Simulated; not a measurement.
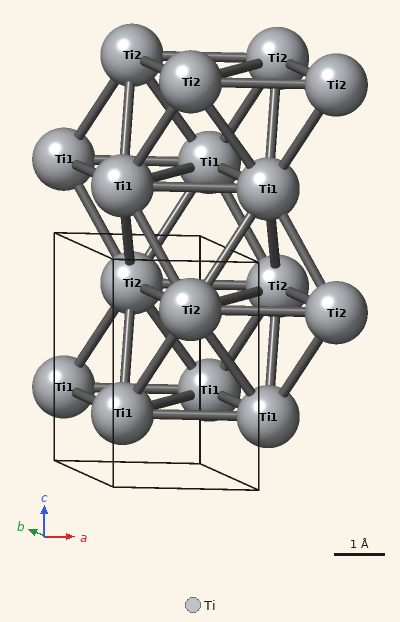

Fig. 1: The input geometry (ball-and-stick view of the cell of the calculation, repeated 2 × 2 × 2, seen slightly off an axis; atoms are numbered from 1 in the order of the input). Near neighbours in the crystal (not all of them lie inside the picture): Ti has 12 Ti at 2.89 to 2.95 Å.

Ti (charge +0.5): single-point calculation

System: Ti (P6₃/mmc, 2 atoms in the cell, total charge +0.5).
Method: DFT r2SCAN, scalar-relativistic, plane waves, PAW, no spin polarisation.

The structure derives from an entry of the Crystallography Open Database. Figures and captions count atoms from 1; the log counts them from 0 in places.

The program's output:
```
Engine: dft, x86_64-unknown-linux-gnu
Pseudopotentials: kind: paw
Pseudopotential: Ti, paw, valence charge 12, recommended cutoff 500 eV (meta_gga), Ti.paw
Functional definition: r2SCAN
  parameter k0 = 0.174
  parameter k1 = 0.065
  parameter a1 = 4.9479
  exchange = r2scan_x(k0 = k0, k1 = k1, a1 = a1)
  correlation = r2scan_c
Crystal: 2 atoms, lattice volume = 35.271 Å³
Basis set: ecut = 500 eV, 929 PW (Γ), exchange–correlation on 96×96×144 points (64 copies of the dense FFT grid, shifted against one another)
Bands: 16, of which v1, the nominal top of the filled ones, is band 12 counted from 1 (11 counted from 0)
Symmetry: 24 space group operations
Space group: P63/mmc (ITA 194), of the structure as read, at distance tolerance 3.3e-5 Å
k-points: 135 of 1800
Non-local potential: Ti, projectors of the file, l = 0: 3, l = 1: 2, l = 2: 3, l = 3: 1
PAW form: soft (Blöchl's): semilocal exchange-correlation on the pseudo side does not see the compensation charge
PAW frozen core: Ti, regenerated for the run's functional (the file was generated under x = pbe(κ = 0.804, μ = 0.2195149727645171), c = pbe(β = 0.06672455060314922))
PAW one-centre angular grid: Ti, 590 points (default); XC on 160 Gauss nodes
Initial density: superposition of atomic densities (neutral atoms scaled as one to the charged cell's electrons: chi_scale 0, normalization atom), corrected by the library's trained network
Initial wavefunctions: pseudopotential atomic-orbital guess
Functional: x = r2scan, c = r2scan; τ floored in thin density (d = 2e-4 eV/Å³)
SCF iter   1: F=—  HF=-5015.385115 eV  |F-HF|=—  |Δ(HF+E_count)|=         —  Δρ=4.69e-2  dr2=7.16e-1  dr2_τ=1.75e-2  ethr=1.77e-3  ⟨swp⟩=4.1  Hψ=8828  notcnv=0
preconditioner: auto → none  [metal: Δε(μ)=0.041 eV  Ē_g=2.666 eV  σ=0.050 eV  W_gap=0.43  n_scr=8 (ndim 8)  ℏωp=17.1 eV  f_vac=0.000  D(μ)=1.15/eV (n_scr^D=2)  sad-step TF]
SCF iter   2: F=—  HF=-5015.229615 eV  |F-HF|=—  |Δ(HF+E_count)|=   1.56e-1  Δρ=1.34e-2  dr2=6.06e-2  dr2_τ=7.91e-3  ethr=1.77e-3  ⟨swp⟩=2.7  Hψ=5057  notcnv=0  defer=26
SCF iter   3: F=—  HF=-5015.249575 eV  |F-HF|=—  |Δ(HF+E_count)|=   2.00e-2  Δρ=1.76e-3  dr2=4.28e-4  dr2_τ=1.25e-4  ethr=2.58e-4  ⟨swp⟩=2.0  Hψ=3188  notcnv=0  defer=26
SCF iter   4: F=—  HF=-5015.256210 eV  |F-HF|=—  |Δ(HF+E_count)|=   6.63e-3  Δρ=7.25e-4  dr2=1.95e-4  dr2_τ=5.53e-6  ethr=1.82e-6  ⟨swp⟩=2.0  Hψ=4268  notcnv=0  defer=26
SCF iter   5: F=—  HF=-5015.256306 eV  |F-HF|=—  |Δ(HF+E_count)|=   9.66e-5  Δρ=5.85e-5  dr2=6.11e-7  dr2_τ=8.51e-8  ethr=8.31e-7  ⟨swp⟩=2.1  Hψ=3400  notcnv=0  defer=26
SCF iter   6: F=—  HF=-5015.256309 eV  |F-HF|=—  |Δ(HF+E_count)|=   2.53e-6  Δρ=1.64e-5  dr2=3.74e-8  dr2_τ=8.68e-9  ethr=4.26e-10  ⟨swp⟩=5.4  Hψ=9939  notcnv=0
SCF iter   7: F=-5015.256309 eV  HF=-5015.256309 eV  |F-HF|=7.54e-10  |Δ(HF+E_count)|=   1.23e-8  Δρ=2.49e-6  dr2=1.51e-9  dr2_τ=1.91e-10  ethr=1.59e-10  ⟨swp⟩=1.1  Hψ=6479  notcnv=0
SCF 1 converged in 7 iterations: F = -5015.256309 eV  dr2 = 1.51e-9
  greatest PAW one-centre occupation: 0.999 electrons in one spin orbital (limit 2), on the Ti atom at site 1 (counted from 0), in its partial waves of l = 0
```

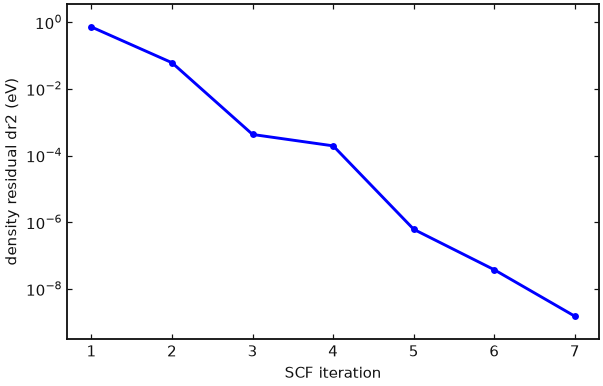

Fig. 2: Convergence of the self-consistent field: density residual dr2 against the SCF iteration. The residual falls at every step.

```
SCF converged after 7 iterations
Free energy (F): -5015.256309 eV
Harris-Foulkes:  -5015.256309 eV  (|F-HF|=7.54e-10)
Internal energy: -5015.254616 eV  (E = F + TS)
E sigma→0 (E₀):  -5015.255462 eV
Entropy (-TS):   -0.001693 eV (-0.846 meV/atom)
Fermi energy:    12.893999 eV
--- Per-component energies (eV) ---
  E_band       = -355.921447
  E_kinetic    = 534.472476
  E_local      = -1632.569551  (includes V_loc(G=0)·N_el)
  E_nonlocal   = 11.964808
  E_hartree    = 663.495183
  E_xc         = -180.647366
  E_vxc        = -258.045683  (∫ρ·V_xc dr)
  E_paw        = -2110.984559  (= ΣΔE_a)
  E_vpaw       = -356.543744  (= ΣTr[D̂ρ^β])
  E_aug_tail   = 0.000174  (compensation charges beyond the density's cutoff)
  E_vtau       = 17.811578  (kinetic-family band-sum trace: ∫τ·v_τ [+ j·A + Jᵃ·Aᵃ] dr)
  E_ewald      = -2300.478866
  E_core_change = -0.506914  (= ΣΔE_core)
  E_smearing   = -0.001693  (= −TS)
  E_closure    = -0.000000  (closes the sum)
  E_deformation_potential = 11.101912  (in the stress; not in F)
  Σ components = -5015.256309   (vs F -5015.256309, Δ=0.00e0)
--- Forces (eV/Å), atoms counted from 1 ---
  atom   1  Ti     0.00000000     0.00000000    -0.00000000
  atom   2  Ti    -0.00000000    -0.00000000     0.00000000
  max |Σ_I F_I| component: 1.85e-17 eV/Å
--- Stress (GPa, compression-positive) ---
       13.685695      -0.000000       0.000000
       -0.000000      13.685695       0.000000
        0.000000       0.000000      12.099740
  P = ⅓ Tr σ = 13.1570 GPa (131.570 kbar)
--- Band table (eV; the first three rows and the last of 135) ---
  k-point 0: bands = ["-46.2908", "-46.1610", "-21.7848", "-21.1733", "-21.1733", "-21.1080", "-21.0788", "-21.0788", "6.8094", "10.4699", "13.9124", "14.0074", "14.0074", "14.0951", "14.5023", "14.5023"]
  k-point 1: bands = ["-46.2859", "-46.1660", "-21.7600", "-21.1697", "-21.1697", "-21.1348", "-21.0824", "-21.0824", "6.9448", "10.3959", "13.6896", "13.9513", "13.9513", "14.0203", "14.4331", "14.4331"]
  k-point 2: bands = ["-46.2720", "-46.1802", "-21.6890", "-21.2106", "-21.1595", "-21.1595", "-21.0926", "-21.0926", "7.3395", "10.1020", "13.2987", "13.8142", "13.8700", "13.8700", "14.2650", "14.2650"]
  k-point 134: bands = ["-46.1485", "-46.1485", "-21.6101", "-21.6101", "-21.4324", "-21.4324", "-21.2006", "-21.2006", "11.9678", "11.9678", "12.1667", "12.1667", "12.8971", "12.8971", "14.9435", "14.9435"]
--- Bader charges: 2 sites ---
  site symbol  charge [e]  shift [e] shared [e]
     0     Ti      0.2654     0.0000     0.2500
     1     Ti      0.2654     0.0000     0.2500
  maxima off the nuclei: 2, with 0.0308 electrons
  on the straight line to a nucleus their density falls by 4.2e-6 of itself; PAW files or a low cutoff
  can make one that falls by little (a run on other files and one at a higher cutoff tell): if they did, read the shared
  charge, to which what the maxima have on the atom's side is counted
  estimated error of the sums over rays = 6.3e-4 e
```

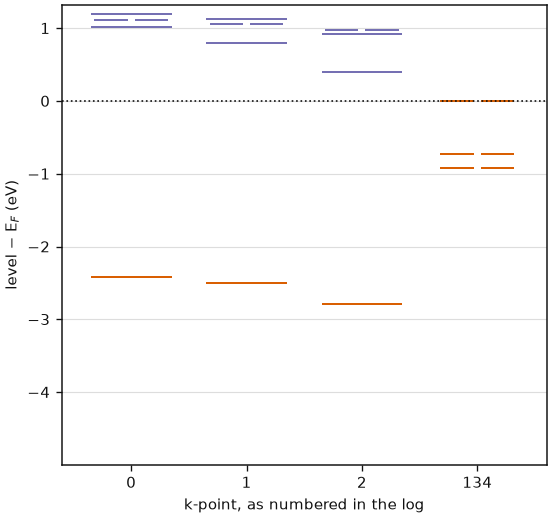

Fig. 3: Kohn–Sham levels near the Fermi level (dotted) at the few k-points that the log prints; levels within 0.02 eV of each other stand side by side. The system is metallic on the full mesh.

This output came from the following input.

Input file:
```yaml
crystal:
  lattice:
    - [2.95, 0.0, 0.0]
    - [-1.475, 2.5547749412, 0.0]
    - [0.0, 0.0, 4.68]
  atoms:
    - { symbol: Ti, position: [0.3333333333, 0.6666666667, 0.25] }
    - { symbol: Ti, position: [0.6666666667, 0.3333333333, 0.75] }
total_charge: 0.5
basis:
  ecutwfc: 500
  fft_grid_basis: typed
kpoints:
  mp_grid: { grid: [15, 15, 8] }
hamiltonian:
  xc: r2scan
scf:
  occupations: { method: gaussian, width: 0.05 }
output:
  forces: true
  stress: true
  eigenvalues: true
  bader: true
  write_density: true
  volumetric_format: npy
```

Launched with:
```bash
dft run input.yaml --threads 2 --pin off --max-ram 4096MiB --backend cpu --events-out ev --progress --plain --runs-dir out
```

Results in brief:

```csv
quantity,value
outcome,converged
space group (tolerance 0.01 Å),P6₃/mmc (194)
electrons treated,23.500
free energy,−5015.2563 eV
Fermi energy,12.894 eV
gap on the k-point mesh,none (metallic)
pressure,13.16 GPa
largest force (length of the vector),under 0.001 eV/Å
hardware,"2 threads of Intel Xeon (Granite Rapids), 32 GiB of memory available, shared host"
wall time,12 s (CPU time 23 s)
peak memory,0.5 GiB
```
